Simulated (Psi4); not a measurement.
# C2H4F2 (1,1-difluoroethane): wB97X-V/6-311+G(d,p)

Aim: the energy change on altering one bond length of C2H4F2 (1,1-difluoroethane) at wB97X-V/6-311+G**, from 2 runs. 

The results are computed with Psi4 1.11.

2 further runs of the same task are left out: 2 set aside as unsound or not needed.

**What was measured.**

From NIST CCCBDB, for the gas: dipole moment 2.27 D.

The results are compared with them further down.

### Step 1. The system as given

The species is C2H4F2 (8 atoms), meant as a singlet with charge 0. SMILES: `CC(F)F`. Geometry: relaxed at PBE0-D4/def2-TZVP.

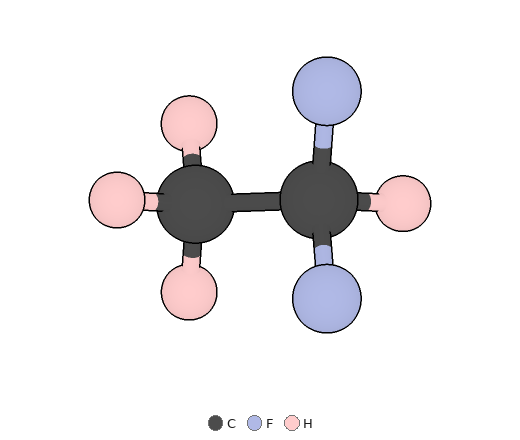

The structure, seen from a chosen angle (carbon dark grey, fluorine light blue, hydrogen pink).

### Step 2. The energy at wB97X-V/6-311+G(d,p)

Contents of input.in:

```
memory 1600 MB

molecule m {
  0 1
  C      0.003300     0.777600     0.023300
  C     -0.052000    -0.718200    -0.008200
  F      0.925500    -1.243400     0.779100
  F      0.168200    -1.172100    -1.271900
  H      0.981400     1.111900    -0.325400
  H     -0.157200     1.132800     1.041800
  H     -0.771000     1.190600    -0.624000
  H     -1.006100    -1.136400     0.329500
  symmetry c1
}

set globals {
  basis 6-311+G**
  reference rks
  puream true
  e_convergence 1e-09
  d_convergence 1e-08
  scf_type pk
  dft_radial_points 99
  dft_spherical_points 590
}

energy("wb97x-v")
print_variables()
```

Launch:

```sh
psi4 input.in input.out -n 1
```

input.out:

```text
[...]
  Running in c1 symmetry.
[...]
  Nuclear repulsion =  132.710581920423635
[...]
  Multiplicity = 1
[...]
  Nalpha       = 17
  Nbeta        = 17
[...]
    Number of basis functions: 112
[...]
   @RKS iter   1:  -278.17760369481630   -4.19767e-01   4.98711e-03 DIIS/ADIIS
[...]
   @RKS iter  12:  -278.30863743504989   -1.08002e-12   1.54034e-09 DIIS
[...]
    Orbital Energies [Eh]
    ---------------------
    Doubly Occupied:
       1A    -24.765311     2A    -24.765277     3A    -10.434600
       4A    -10.282257     5A     -1.389392     6A     -1.327644
       7A     -0.915759     8A     -0.781144     9A     -0.679056
      10A     -0.666006    11A     -0.626899    12A     -0.553753
      13A     -0.537438    14A     -0.526458    15A     -0.509104
      16A     -0.503482    17A     -0.451647
[...]
  @RKS Final Energy:  -278.30863743504989
   => Energetics <=
    Nuclear Repulsion Energy =            132.7105819204236354
    One-Electron Energy =                -646.8831856178910584
    Two-Electron Energy =                 259.2448041649960260
    DFT Exchange-Correlation Energy =     -23.5185105704410695
    Empirical Dispersion Energy =           0.0000000000000000
    VV10 Nonlocal Energy =                  0.1376726678625689
    Total Energy =                       -278.3086374350498886
[...]
 Multipole Moments:
 ------------------------------------------------------------------------------------
     Multipole            Electronic (a.u.)      Nuclear  (a.u.)        Total (a.u.)
 ------------------------------------------------------------------------------------
 L = 1.  Multiply by 2.5417464519 to convert [e a0] to [Debye]
 Dipole X            :          1.8509952           -2.4677971           -0.6168019
 Dipole Y            :         -4.9552009            5.6432636            0.6880627
 Dipole Z            :         -0.8556266            1.1074789            0.2518523
 Magnitude           :                                                    0.9577601
[...]
```

Wall time 2.7 min (1 thread of Intel Xeon at 2.70GHz, shared host); peak memory 0.81 GiB.

### Step 3. The distorted shape at the same level

Contents of c2h4f2.xyz:

```xyz
8
C2H4F2
C      0.480309     0.986682    -0.145536
C      0.425009    -0.509118    -0.177036
F      1.402509    -1.034318     0.610264
F      0.645209    -0.963018    -1.440736
H      1.458409     1.320982    -0.494236
H      0.319809     1.341882     0.872964
H     -0.293991     1.399682    -0.792836
H     -1.006100    -1.136400     0.329500
```

Contents of c2h4f2_ase.py:

```python
import numpy as np
from ase.calculators.psi4 import Psi4
from ase.io import read

mol = read('c2h4f2.xyz')
calc = Psi4(atoms=mol, method='wb97x-v', basis='6-311+G**', memory='1600MB', num_threads=1, charge=0, multiplicity=1, label='psi4-calc')
calc.psi4.set_options({'puream': True, 'e_convergence': 1e-09, 'd_convergence': 1e-08, 'scf_type': 'pk', 'dft_radial_points': 99, 'dft_spherical_points': 590})
mol.calc = calc

print(f'energy: {mol.get_potential_energy():.6f} eV')
```

Launch:

```sh
python c2h4f2_ase.py
```

psi4-calc.dat:

```text
[...]
  Running in c1 symmetry.
[...]
  Nuclear repulsion =  130.551355021501649
[...]
  Multiplicity = 1
[...]
  Nalpha       = 17
  Nbeta        = 17
[...]
    Number of basis functions: 112
[...]
   @RKS iter   1:  -278.08760490035991   -5.38133e-01   5.20469e-03 ADIIS/DIIS
[...]
   @RKS iter  12:  -278.23315337429136   -1.42109e-12   3.84248e-09 DIIS
[...]
    Orbital Energies [Eh]
    ---------------------
    Doubly Occupied:
       1A    -24.780780     2A    -24.780743     3A    -10.478301
       4A    -10.291179     5A     -1.400953     6A     -1.339906
       7A     -0.917470     8A     -0.771703     9A     -0.677262
      10A     -0.648458    11A     -0.636269    12A     -0.562160
      13A     -0.543319    14A     -0.535536    15A     -0.512545
      16A     -0.506799    17A     -0.410933
[...]
  @RKS Final Energy:  -278.23315337429136
   => Energetics <=
    Nuclear Repulsion Energy =            130.5513550215016494
    One-Electron Energy =                -642.3284908343664483
    Two-Electron Energy =                 256.8101773465392625
    DFT Exchange-Correlation Energy =     -23.4037088970958642
    Empirical Dispersion Energy =           0.0000000000000000
    VV10 Nonlocal Energy =                  0.1375139891300008
    Total Energy =                       -278.2331533742913621
[...]
 Multipole Moments:
 ------------------------------------------------------------------------------------
     Multipole            Electronic (a.u.)      Nuclear  (a.u.)        Total (a.u.)
 ------------------------------------------------------------------------------------
 L = 1.  Multiply by 2.5417464519 to convert [e a0] to [Debye]
 Dipole X            :          2.5377017           -2.9014130           -0.3637113
 Dipole Y            :         -4.6654253            5.4532016            0.7877763
 Dipole Z            :         -1.0990759            1.2609561            0.1618802
 Magnitude           :                                                    0.8826566
[...]
```

On the terminal:

```text
energy: -7571.109741 eV
```

It took 2.9 min on 1 thread of Intel Xeon at 2.70GHz, shared host; peak memory 0.81 GiB.

### Step 4. Summary of results

Level: wB97X-V/6-311+G**.

| quantity | value |
| --- | --- |
| first shape: total energy | -278.30864 Eh |
| first shape: dipole moment | 2.43 D |
| first shape: HOMO energy | -12.29 eV |
| first shape: LUMO energy | 1.75 eV |
| first shape: HOMO–LUMO gap | 14.04 eV |
| distorted shape: total energy | -278.23315 Eh |
| distorted shape: dipole moment | 2.24 D |
| distorted shape: HOMO energy | -11.18 eV |
| distorted shape: LUMO energy | 1.20 eV |
| distorted shape: HOMO–LUMO gap | 12.38 eV |
| energy change with the C2–H8 bond stretched from 1.095 to 1.643 Å | 2.054 eV |

What this shows: With the C2–H8 bond stretched from 1.095 to 1.643 Å the energy rises by 2.05 eV (198 kJ/mol). The first shape isn't relaxed at this level, so the change isn't measured from a minimum. Experiment gives 2.27 D for the dipole moment (NIST CCCBDB), so the computed value is 0.16 D (7 %) too high.
